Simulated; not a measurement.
**ZnO (P6_3mc): C_Zn, q = 0**

One charge state (0) of a substitutional impurity in ZnO (P6_3mc), run in a cell of 72 host atoms with 1 Zn taken out and 1 C put in.

Method: plane-wave PAW DFT, r2SCAN; relaxation and single points of a defect supercell.

## (1) The starting structure

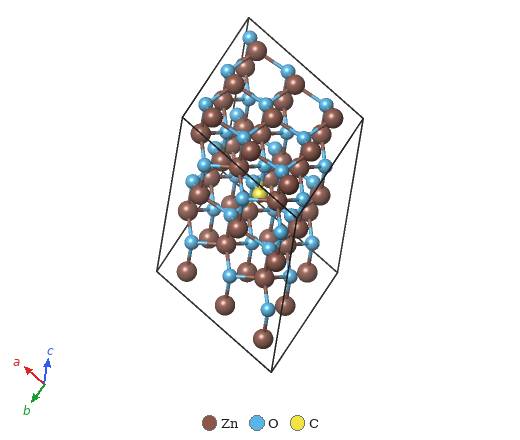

The starting structure, seen from a free direction (zinc brown, oxygen blue, carbon yellow). Some periodic images of atoms are drawn too.

The cell holds 72 atoms: 35 Zn, 36 O and 1 C. Cell: a = 9.705 Å, b = 9.705 Å, c = 10.424 Å, α = 90.0°, β = 90.0°, γ = 120.0°. It derives from ZnO (space group P6_3mc). Nearest the centre at fractional (0.444, 0.556, 0.500): C38 at 0.00 Å, O11 at 1.97 Å, O43 at 1.97 Å, O35 at 1.97 Å, O40 at 1.98 Å, Zn9 at 3.21 Å, Zn41 at 3.21 Å, Zn13 at 3.21 Å.

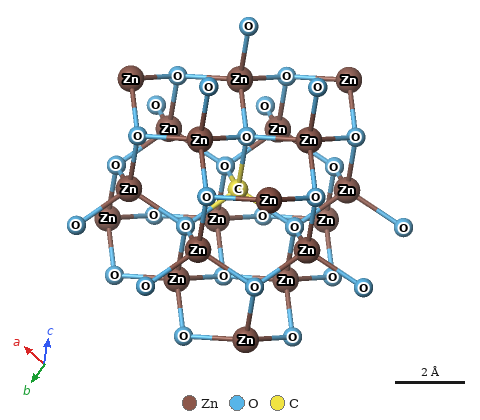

The atoms within 5 Å of the centre.

As a file:

```xyz
72
Lattice="9.7047 0.0000 0.0000 -4.8523 8.4045 0.0000 0.0000 0.0000 10.4244" Properties=species:S:1:pos:R:3 pbc="T T T"
Zn    1.6174    0.9338    2.6083
Zn    0.0000    1.8677    0.0022
O     1.6174    0.9338    4.5862
O     0.0000    1.8677    1.9801
Zn    1.6174    0.9338    7.8205
Zn    0.0000    1.8677    5.2144
O     1.6174    0.9338    9.7984
O     0.0000    1.8677    7.1923
Zn    0.0000    3.7353    2.6083
Zn   -1.6174    4.6692    0.0022
O     0.0000    3.7353    4.5862
O    -1.6174    4.6692    1.9801
Zn    0.0000    3.7353    7.8205
Zn   -1.6174    4.6692    5.2144
O     0.0000    3.7353    9.7984
O    -1.6174    4.6692    7.1923
Zn   -1.6174    6.5368    2.6083
Zn   -3.2349    7.4707    0.0022
O    -1.6174    6.5368    4.5862
O    -3.2349    7.4707    1.9801
Zn   -1.6174    6.5368    7.8205
Zn   -3.2349    7.4707    5.2144
O    -1.6174    6.5368    9.7984
O    -3.2349    7.4707    7.1923
Zn    4.8523    0.9338    2.6083
Zn    3.2349    1.8677    0.0022
O     4.8523    0.9338    4.5862
O     3.2349    1.8677    1.9801
Zn    4.8523    0.9338    7.8205
Zn    3.2349    1.8677    5.2144
O     4.8523    0.9338    9.7984
O     3.2349    1.8677    7.1923
Zn    3.2349    3.7353    2.6083
Zn    1.6174    4.6692    0.0022
O     3.2349    3.7353    4.5862
O     1.6174    4.6692    1.9801
Zn    3.2349    3.7353    7.8205
C     1.6174    4.6692    5.2144
O     3.2349    3.7353    9.7984
O     1.6174    4.6692    7.1923
Zn    1.6174    6.5368    2.6083
Zn    0.0000    7.4707    0.0022
O     1.6174    6.5368    4.5862
O     0.0000    7.4707    1.9801
Zn    1.6174    6.5368    7.8205
Zn    0.0000    7.4707    5.2144
O     1.6174    6.5368    9.7984
O     0.0000    7.4707    7.1923
Zn    8.0872    0.9338    2.6083
Zn    6.4698    1.8677    0.0022
O     8.0872    0.9338    4.5862
O     6.4698    1.8677    1.9801
Zn    8.0872    0.9338    7.8205
Zn    6.4698    1.8677    5.2144
O     8.0872    0.9338    9.7984
O     6.4698    1.8677    7.1923
Zn    6.4698    3.7353    2.6083
Zn    4.8523    4.6692    0.0022
O     6.4698    3.7353    4.5862
O     4.8523    4.6692    1.9801
Zn    6.4698    3.7353    7.8205
Zn    4.8523    4.6692    5.2144
O     6.4698    3.7353    9.7984
O     4.8523    4.6692    7.1923
Zn    4.8523    6.5368    2.6083
Zn    3.2349    7.4707    0.0022
O     4.8523    6.5368    4.5862
O     3.2349    7.4707    1.9801
Zn    4.8523    6.5368    7.8205
Zn    3.2349    7.4707    5.2144
O     4.8523    6.5368    9.7984
O     3.2349    7.4707    7.1923
```

Known beforehand: the electronic dielectric constant, (5.30, 5.30, 5.34), and the static one, (10.07, 10.07, 10.93), from a response run on this crystal (DFPT, PBEsol) at that run's own cell.

The cell's shortest repeat is 9.7 Å.

## (2) Geometry, r2SCAN

Each atom starts 0.05 Å or so off its site in a random direction: a symmetric start keeps its symmetry, and would miss off-centre moves and Jahn–Teller distortions. Forces are taken at one point at (¼, ¼, ¼).

File q0.relax/input.yaml:

```yaml
crystal:
  lattice:
    - [3.23489549, 0.0, 0.0]
    - [-1.61744775, 2.80150168, 0.0]
    - [0.0, 0.0, 5.2122085]
  atoms:
    - { symbol: Zn, position: [0.66666667, 0.33333333, 0.50041752] }
    - { symbol: Zn, position: [0.33333333, 0.66666667, 0.00041752] }
    - { symbol: O, position: [0.66666667, 0.33333333, 0.87989248] }
    - { symbol: O, position: [0.33333333, 0.66666667, 0.37989248] }
  supercell: [3, 3, 2]
  defects: [{ substitution: { at: 37, symbol: C } }]
basis:
  ecutwfc: 500
  xc_grid: 2
hamiltonian:
  xc: r2scan
  pseudopotentials: { kind: paw, paw: { folder: soft_1 } }
kpoints:
  mp_grid: { grid: [1, 1, 1], shift: [0.25, 0.25, 0.25] }
scf:
  occupations: { method: fixed }
  max_iter: 80
output:
  forces: true
  charged_corrections: { epsilon: [5.3, 5.3, 5.34], static_epsilon: [10.07, 10.07, 10.93] }
relax:
  f_tol: 0.02
  max_steps: 80
  random_displacement: { amplitude: 0.05, seed: 2532 }
checkpoint:
  write: "../q0.relax.run"
  compress: false
  write_wavefunctions: true
  write_every: 100000
```

The run is started by

```
$ dft run input.yaml --threads 4 --pin off --max-ram 15073MiB --backend cpu --events-out ev --progress --plain --runs-dir out
```

Numbers of over 12 decimals in the logs are rounded to 6 here.

What it wrote:

```text
[... repeated set-up lines and file paths are left out, and long positions are rounded to six places ...]
Engine: dft, aarch64-unknown-linux-gnu
Pseudopotentials: kind: paw
Pseudopotential: Zn, paw, valence charge 12, recommended cutoff 500 eV (meta_gga), soft_1/Zn.paw
Pseudopotential: O, paw, valence charge 6, recommended cutoff 500 eV (meta_gga), soft_1/O.paw
Pseudopotential: C, paw, valence charge 4, recommended cutoff 500 eV (meta_gga), soft_1/C.paw
Functional definition: r2SCAN
  parameter k0 = 0.174
  parameter k1 = 0.065
  parameter a1 = 4.9479
  exchange = r2scan_x(k0 = k0, k1 = k1, a1 = a1)
  correlation = r2scan_c
Crystal: 72 atoms, lattice volume = 850.248 Å³
Basis set: ecut = 500 eV, 21561 PW (Γ), exchange–correlation on 144×144×160 points (8 copies of the dense FFT grid, shifted against one another)
Bands: 392, of which v1, the nominal top of the filled ones, is band 320 counted from 1 (319 counted from 0)
Symmetry: 1 space group operations
k-points: 1
Non-local potential: Zn, projectors of the file, l = 0: 2, l = 1: 2, l = 2: 3, l = 3: 1
Non-local potential: O, projectors of the file, l = 0: 2, l = 1: 2, l = 2: 1
Non-local potential: C, projectors of the file, l = 0: 2, l = 1: 2, l = 2: 1
PAW form: soft (Blöchl's): semilocal exchange-correlation on the pseudo side does not see the compensation charge
PAW frozen core: Zn, regenerated for the run's functional (the file was generated under x = pbe(κ = 0.804, μ = 0.219515), c = pbe(β = 0.066725))
PAW frozen core: O, regenerated for the run's functional (the file was generated under x = pbe(κ = 0.804, μ = 0.219515), c = pbe(β = 0.066725))
PAW frozen core: C, regenerated for the run's functional (the file was generated under x = pbe(κ = 0.804, μ = 0.219515), c = pbe(β = 0.066725))
PAW one-centre angular grid: Zn, 590 points (default); XC on 160 Gauss nodes
PAW one-centre angular grid: O, 302 points (default); XC on 160 Gauss nodes
PAW one-centre angular grid: C, 302 points (default); XC on 219 of its mesh's 2255 points in the sphere
Initial density: superposition of atomic densities (chi_scale 0.1, normalization cell, long waves kept (reshape's long-wave potential 0.43 eV rms))
Initial wavefunctions: pseudopotential atomic-orbital guess
Functional: x = r2scan, c = r2scan; τ floored in thin density (d = 2e-4 eV/Å³)
SCF iter   1: F=—  HF=-137156.064268 eV  |F-HF|=—  |Δ(HF+E_count)|=         —  Δρ=1.28e-1  dr2=9.39e1  dr2_τ=1.91e0  ethr=3.10e-3  ⟨swp⟩=5.0  Hψ=1431  notcnv=0  defer=69
preconditioner: auto → Resta (q_TF=auto, 2.602 Å⁻¹)  ε∞=5.7  [insulator: Δε(μ)=0.581 eV  Ē_g=14.820 eV  n_scr=242 (ndim 8)  ℏωp=32.2 eV  f_vac=0.000  ε∞_Penn≈5.7]
SCF iter   2: F=—  HF=-137135.596773 eV  |F-HF|=—  |Δ(HF+E_count)|=    2.05e1  Δρ=3.26e-2  dr2=7.55e0  dr2_τ=6.17e-1  ethr=3.10e-3  ⟨swp⟩=3.0  Hψ=723  notcnv=0  defer=69
SCF iter   3: F=—  HF=-137134.447534 eV  |F-HF|=—  |Δ(HF+E_count)|=    1.15e0  Δρ=2.20e-2  dr2=3.38e0  dr2_τ=1.14e-1  ethr=1.18e-3  ⟨swp⟩=2.0  Hψ=721  notcnv=0  defer=66
SCF iter   4: F=—  HF=-137134.441103 eV  |F-HF|=—  |Δ(HF+E_count)|=   6.43e-3  Δρ=8.34e-3  dr2=4.00e-1  dr2_τ=3.37e-2  ethr=5.28e-4  ⟨swp⟩=2.0  Hψ=714  notcnv=0  defer=69
SCF iter   5: F=—  HF=-137134.621738 eV  |F-HF|=—  |Δ(HF+E_count)|=   1.81e-1  Δρ=4.44e-3  dr2=1.19e-1  dr2_τ=9.76e-3  ethr=6.25e-5  ⟨swp⟩=3.0  Hψ=617  notcnv=0  defer=70
SCF iter   6: F=—  HF=-137134.645251 eV  |F-HF|=—  |Δ(HF+E_count)|=   2.35e-2  Δρ=2.92e-3  dr2=5.24e-2  dr2_τ=4.28e-3  ethr=1.85e-5  ⟨swp⟩=3.0  Hψ=619  notcnv=0  defer=70
SCF iter   7: F=—  HF=-137134.633787 eV  |F-HF|=—  |Δ(HF+E_count)|=   1.15e-2  Δρ=5.57e-4  dr2=1.80e-3  dr2_τ=8.63e-5  ethr=8.18e-6  ⟨swp⟩=2.0  Hψ=714  notcnv=0  defer=70
SCF iter   8: F=—  HF=-137134.636460 eV  |F-HF|=—  |Δ(HF+E_count)|=   2.67e-3  Δρ=3.41e-4  dr2=8.55e-4  dr2_τ=8.55e-5  ethr=2.82e-7  ⟨swp⟩=2.0  Hψ=651  notcnv=0  defer=70
SCF iter   9: F=—  HF=-137134.636373 eV  |F-HF|=—  |Δ(HF+E_count)|=   8.67e-5  Δρ=1.42e-4  dr2=1.78e-4  dr2_τ=1.36e-5  ethr=1.34e-7  ⟨swp⟩=2.0  Hψ=649  notcnv=0  defer=70
SCF iter  10: F=—  HF=-137134.636359 eV  |F-HF|=—  |Δ(HF+E_count)|=   1.41e-5  Δρ=4.15e-5  dr2=1.21e-5  dr2_τ=7.62e-7  ethr=2.78e-8  ⟨swp⟩=2.0  Hψ=646  notcnv=0  defer=70
SCF iter  11: F=-137134.636357 eV  HF=-137134.636361 eV  |F-HF|=4.19e-6  |Δ(HF+E_count)|=   1.83e-6  Δρ=2.76e-5  dr2=5.70e-6  dr2_τ=5.21e-7  ethr=1.56e-9  ⟨swp⟩=4.0  Hψ=1126  notcnv=0
SCF 1 converged in 11 iterations: F = -137134.636357 eV  dr2 = 5.70e-6
  greatest PAW one-centre occupation: 0.987 electrons in one spin orbital (limit 2), on the Zn atom at site 12 (counted from 0), in its partial waves of l = 2
relax step   1: F+E_penalty+E_count = -137134.63635697 eV  Δ(F+E_penalty+E_count) = +0.000e0 eV  max|allowed force component| = 1.058e0 eV/Å  Δτ_max = 0.0000 Å  (11 SCF iters, dr2 threshold 1.00e-5 eV, accepted)
[... the SCF cycles and remarks between the steps are left out from here to the last step ...]
relax step   2: F+E_penalty+E_count = -137135.27741624 eV  Δ(F+E_penalty+E_count) = -6.411e-1 eV  max|allowed force component| = 7.009e-1 eV/Å  Δτ_max = 0.0408 Å  (6 SCF iters, dr2 threshold 6.99e-5 eV, accepted)
relax step   3: F+E_penalty+E_count = -137135.72375169 eV  Δ(F+E_penalty+E_count) = -4.463e-1 eV  max|allowed force component| = 4.216e-1 eV/Å  Δτ_max = 0.0669 Å  (7 SCF iters, dr2 threshold 3.07e-5 eV, accepted)
relax step   4: F+E_penalty+E_count = -137135.82454485 eV  Δ(F+E_penalty+E_count) = -1.008e-1 eV  max|allowed force component| = 8.315e-1 eV/Å  Δτ_max = 0.0736 Å  (6 SCF iters, dr2 threshold 6.43e-5 eV, accepted)
relax step   5: F+E_penalty+E_count = -137136.29989313 eV  Δ(F+E_penalty+E_count) = -4.753e-1 eV  max|allowed force component| = 1.895e0 eV/Å  Δτ_max = 0.1972 Å  (7 SCF iters, dr2 threshold 1.00e-4 eV, accepted)
relax step   6: F+E_penalty+E_count = -137136.77495123 eV  Δ(F+E_penalty+E_count) = -4.751e-1 eV  max|allowed force component| = 1.557e0 eV/Å  Δτ_max = 0.1945 Å  (7 SCF iters, dr2 threshold 1.00e-4 eV, accepted)
relax step   7: F+E_penalty+E_count = -137137.17910151 eV  Δ(F+E_penalty+E_count) = -4.042e-1 eV  max|allowed force component| = 8.363e-1 eV/Å  Δτ_max = 0.0948 Å  (7 SCF iters, dr2 threshold 1.00e-4 eV, accepted)
relax step   8: F+E_penalty+E_count = -137137.32466258 eV  Δ(F+E_penalty+E_count) = -1.456e-1 eV  max|allowed force component| = 8.347e-1 eV/Å  Δτ_max = 0.2000 Å  (7 SCF iters, dr2 threshold 1.00e-4 eV, accepted)
[...]
relax step  26: F+E_penalty+E_count = -137138.17659906 eV  Δ(F+E_penalty+E_count) = -1.071e-1 eV  max|allowed force component| = 1.743e0 eV/Å  Δτ_max = 0.1919 Å  (7 SCF iters, dr2 threshold 1.00e-4 eV, accepted)
relax step  27: F+E_penalty+E_count = -137138.26782850 eV  Δ(F+E_penalty+E_count) = -9.123e-2 eV  max|allowed force component| = 1.029e0 eV/Å  Δτ_max = 0.1370 Å  (7 SCF iters, dr2 threshold 1.00e-4 eV, accepted)
relax step  28: F+E_penalty+E_count = -137138.27824671 eV  Δ(F+E_penalty+E_count) = -1.042e-2 eV  max|allowed force component| = 6.985e-1 eV/Å  Δτ_max = 0.1265 Å  (6 SCF iters, dr2 threshold 1.00e-4 eV, accepted)
relax step  29: F+E_penalty+E_count = -137138.09562780 eV  Δ(F+E_penalty+E_count) = +1.826e-1 eV  max|allowed force component| = 1.581e0 eV/Å  Δτ_max = 0.2000 Å  (7 SCF iters, dr2 threshold 1.00e-4 eV, rejected (line search))
relax step  30: F+E_penalty+E_count = -137138.31410291 eV  Δ(F+E_penalty+E_count) = -3.586e-2 eV  max|allowed force component| = 2.230e-1 eV/Å  Δτ_max = 0.0794 Å  (11 SCF iters, accepted)
relax step  31: F+E_penalty+E_count = -137138.32107574 eV  Δ(F+E_penalty+E_count) = -6.973e-3 eV  max|allowed force component| = 1.267e-1 eV/Å  Δτ_max = 0.0266 Å  (7 SCF iters, dr2 threshold 5.06e-6 eV, accepted)
relax step  32: F+E_penalty+E_count = -137138.32236015 eV  Δ(F+E_penalty+E_count) = -1.284e-3 eV  max|allowed force component| = 2.450e-2 eV/Å  Δτ_max = 0.0151 Å  (6 SCF iters, dr2 threshold 1.64e-6 eV, accepted)
relax step  33: F+E_penalty+E_count = -137138.32235564 eV  Δ(F+E_penalty+E_count) = +4.510e-6 eV  max|allowed force component| = 5.371e-2 eV/Å  Δτ_max = 0.0045 Å  (7 SCF iters, rejected (line search))
relax step  34: F+E_penalty+E_count = -137138.32236047 eV  Δ(F+E_penalty+E_count) = -3.256e-7 eV  max|allowed force component| = 2.424e-2 eV/Å  Δτ_max = 0.0000 Å  (7 SCF iters, accepted)
relax step  35: F+E_penalty+E_count = -137138.32235880 eV  Δ(F+E_penalty+E_count) = +1.673e-6 eV  max|allowed force component| = 5.396e-2 eV/Å  Δτ_max = 0.0045 Å  (7 SCF iters, rejected (line search))
SCF iter   1: F=—  HF=-137138.321584 eV  |F-HF|=—  |Δ(HF+E_count)|=         —  Δρ=2.38e-4  dr2=2.15e-4  dr2_τ=1.20e-3  ethr=3.60e-7  ⟨swp⟩=5.0  Hψ=1102  notcnv=0  defer=70
SCF iter   2: F=—  HF=-137138.321778 eV  |F-HF|=—  |Δ(HF+E_count)|=   1.94e-4  Δρ=1.23e-4  dr2=5.03e-5  dr2_τ=1.98e-6  ethr=3.35e-8  ⟨swp⟩=2.0  Hψ=747  notcnv=0  defer=68
SCF iter   3: F=—  HF=-137138.322470 eV  |F-HF|=—  |Δ(HF+E_count)|=   6.92e-4  Δρ=2.91e-5  dr2=4.63e-6  dr2_τ=6.53e-7  ethr=7.86e-9  ⟨swp⟩=3.0  Hψ=648  notcnv=0  defer=65
SCF iter   4: F=—  HF=-137138.322470 eV  |F-HF|=—  |Δ(HF+E_count)|=   2.20e-7  Δρ=9.46e-6  dr2=6.52e-7  dr2_τ=7.45e-8  ethr=7.23e-10  ⟨swp⟩=3.0  Hψ=648  notcnv=0  defer=65
SCF iter   5: F=—  HF=-137138.322470 eV  |F-HF|=—  |Δ(HF+E_count)|=   7.73e-8  Δρ=3.56e-6  dr2=1.10e-7  dr2_τ=5.00e-9  ethr=1.56e-11  ⟨swp⟩=5.0  Hψ=1639  notcnv=0
SCF iter   6: F=-137138.322470 eV  HF=-137138.322470 eV  |F-HF|=3.29e-8  |Δ(HF+E_count)|=   2.33e-8  Δρ=2.24e-6  dr2=2.85e-8  dr2_τ=1.23e-9  ethr=1.56e-11  ⟨swp⟩=4.0  Hψ=1320  notcnv=0
SCF 36 converged in 6 iterations: F = -137138.322470 eV  dr2 = 2.85e-8
relax step  36: F+E_penalty+E_count = -137138.32247034 eV  Δ(F+E_penalty+E_count) = -1.099e-4 eV  max|allowed force component| = 1.513e-2 eV/Å  Δτ_max = 0.0022 Å  (6 SCF iters, accepted)
NSCF: frozen V_eff on 1 k-points
the band table was solved once a step of the walk had ended and its energy, with any forces and stress, was formed, with the checks that follow a solve (1526 applications of the Hamiltonian). They found nothing against the state; [...]
iter 1 solved again at ethr=4.47e-12 eV; its pass at ethr=3.10e-3 eV (dr2=2.86e-8 eV) is discarded
SCF iter   1: F=—  HF=-137138.322470 eV  |F-HF|=—  |Δ(HF+E_count)|=         —  Δρ=2.24e-6  dr2=2.85e-8  dr2_τ=1.23e-9  ethr=4.47e-12  ⟨swp⟩=3.0  Hψ=1408  notcnv=0
SCF iter   2: F=-137138.322470 eV  HF=-137138.322470 eV  |F-HF|=2.91e-9  |Δ(HF+E_count)|=   9.05e-9  Δρ=8.31e-7  dr2=7.03e-9  dr2_τ=2.85e-10  ethr=4.45e-12  ⟨swp⟩=4.0  Hψ=1320  notcnv=0
SCF 37 converged in 2 iterations: F = -137138.322470 eV  dr2 = 7.03e-9
NSCF: frozen V_eff on 1 k-points
the band table was solved once a step of the walk had ended and its energy, with any forces and stress, was formed, with the checks that follow a solve (1110 applications of the Hamiltonian). They found nothing against the state; [...]
SCF converged after 2 iterations
Free energy (F): -137138.322470 eV
Harris-Foulkes:  -137138.322470 eV  (|F-HF|=2.91e-9)
Internal energy: -137138.322470 eV  (E = F + TS)
E sigma→0 (E₀):  -137138.322470 eV
Fermi energy:    7.211220 eV
--- Per-component energies (eV) ---
  E_band       = 709.740504
  E_kinetic    = 11275.807541
  E_local      = -79058.939273  (includes V_loc(G=0)·N_el)
  E_nonlocal   = 31000.850171
  E_hartree    = 29844.581708
  E_xc         = -5018.798351
  E_vxc        = -5495.774525  (∫ρ·V_xc dr)
  E_paw        = -73184.320384  (= ΣΔE_a)
  E_vpaw       = -17026.133007  (= ΣTr[D̂ρ^β])
  E_aug_tail   = 0.011698  (compensation charges beyond the density's cutoff)
  E_vtau       = 324.754301  (kinetic-family band-sum trace: ∫τ·v_τ [+ j·A + Jᵃ·Aᵃ] dr)
  E_ewald      = -51989.949337
  E_core_change = -7.566245  (= ΣΔE_core)
  E_smearing   = -0.000000  (= −TS)
  E_closure    = -0.000000  (closes the sum)
  Σ components = -137138.322470   (vs F -137138.322470, Δ=0.00e0)
--- Forces (eV/Å), atoms counted from 1 ---
  atom   1  Zn     0.00002801     0.00053033    -0.00051249
  atom   2  Zn    -0.00015025     0.00006007    -0.00139699
  [... 6 atoms left out ...]
  atom   9  Zn     0.00096513    -0.00098071    -0.00075485
  [... 1 atom left out ...]
  atom  11  O      0.00804400    -0.01290204     0.01519068
  [... 1 atom left out ...]
  atom  13  Zn     0.00054725     0.00017215     0.00065792
  [... 19 atoms left out ...]
  atom  33  Zn     0.00005099     0.00035524     0.00016778
  [... 1 atom left out ...]
  atom  35  O     -0.00083743     0.00034816     0.00180088
  [... 2 atoms left out ...]
  atom  38  C     -0.00923115     0.01179266    -0.01128925
  [... 1 atom left out ...]
  atom  40  O     -0.00217278    -0.00006938    -0.00397025
  atom  41  Zn     0.00009785     0.00018623    -0.00078490
  [... 1 atom left out ...]
  atom  43  O     -0.00047361     0.00080005     0.00087052
  [... 1 atom left out ...]
  atom  45  Zn     0.00054323     0.00023155     0.00022038
  [... 27 atoms left out ...]
  max |Σ_I F_I| component: 2.56e-3 eV/Å
--- Band table (eV) ---
  k-point 0: bands = ["-16.1351", "-13.9062", "-12.2736", "-12.1520", [... 384 left out ...] "17.4802", "17.5518", "17.6027", "17.6811"]
--- Relaxed structure (36 steps of the walk, 32 accepted, 0 SCFs on fresh bases) ---
  F+E_penalty+E_count = -137138.32247034 eV   max|allowed force component| = 1.513e-2 eV/Å
  atoms:
    - { symbol: Zn, position: [0.229004, 0.113504, 0.249993] }
    - { symbol: Zn, position: [0.107836, 0.218316, 0.006771] }
    [... 6 atoms left out ...]
    - { symbol: Zn, position: [0.238601, 0.458013, 0.248102] }
    [... 1 atom left out ...]
    - { symbol: O, position: [0.305324, 0.547743, 0.453908] }
    [... 1 atom left out ...]
    - { symbol: Zn, position: [0.188798, 0.422508, 0.761788] }
    [... 19 atoms left out ...]
    - { symbol: Zn, position: [0.558621, 0.446271, 0.255065] }
    [... 1 atom left out ...]
    - { symbol: O, position: [0.560019, 0.439020, 0.437337] }
    [... 2 atoms left out ...]
    - { symbol: C, position: [0.317516, 0.459342, 0.537909] }
    [... 1 atom left out ...]
    - { symbol: O, position: [0.401395, 0.528223, 0.646756] }
    - { symbol: Zn, position: [0.565907, 0.783014, 0.255089] }
    [... 1 atom left out ...]
    - { symbol: O, position: [0.592889, 0.827324, 0.431651] }
    [... 1 atom left out ...]
    - { symbol: Zn, position: [0.548668, 0.773203, 0.731242] }
    [... 27 atoms left out ...]
```

Wall time 20 min (4 threads of Arm Neoverse V1, shared host); peak memory 2.8 GiB; 79 min of CPU time.

(Continued in part 2 of 2.)

[Logs are printed without paths, hosts, clocks, repeated set-up lines and the standing remarks that a program may print on its own settings, such as how far it seeks lower states.]

[Hosts, paths, dates, database ids (printed as entryN), source tags and the programs' standing remarks are cut or masked in the printed files.]

[A defect's name tells the site on which it was built; relaxed atoms can leave that site.]

[For some hosts the program warned that the k-mesh of the response run may be too coarse for force constants and the static dielectric constant; such warnings are not shown here.]
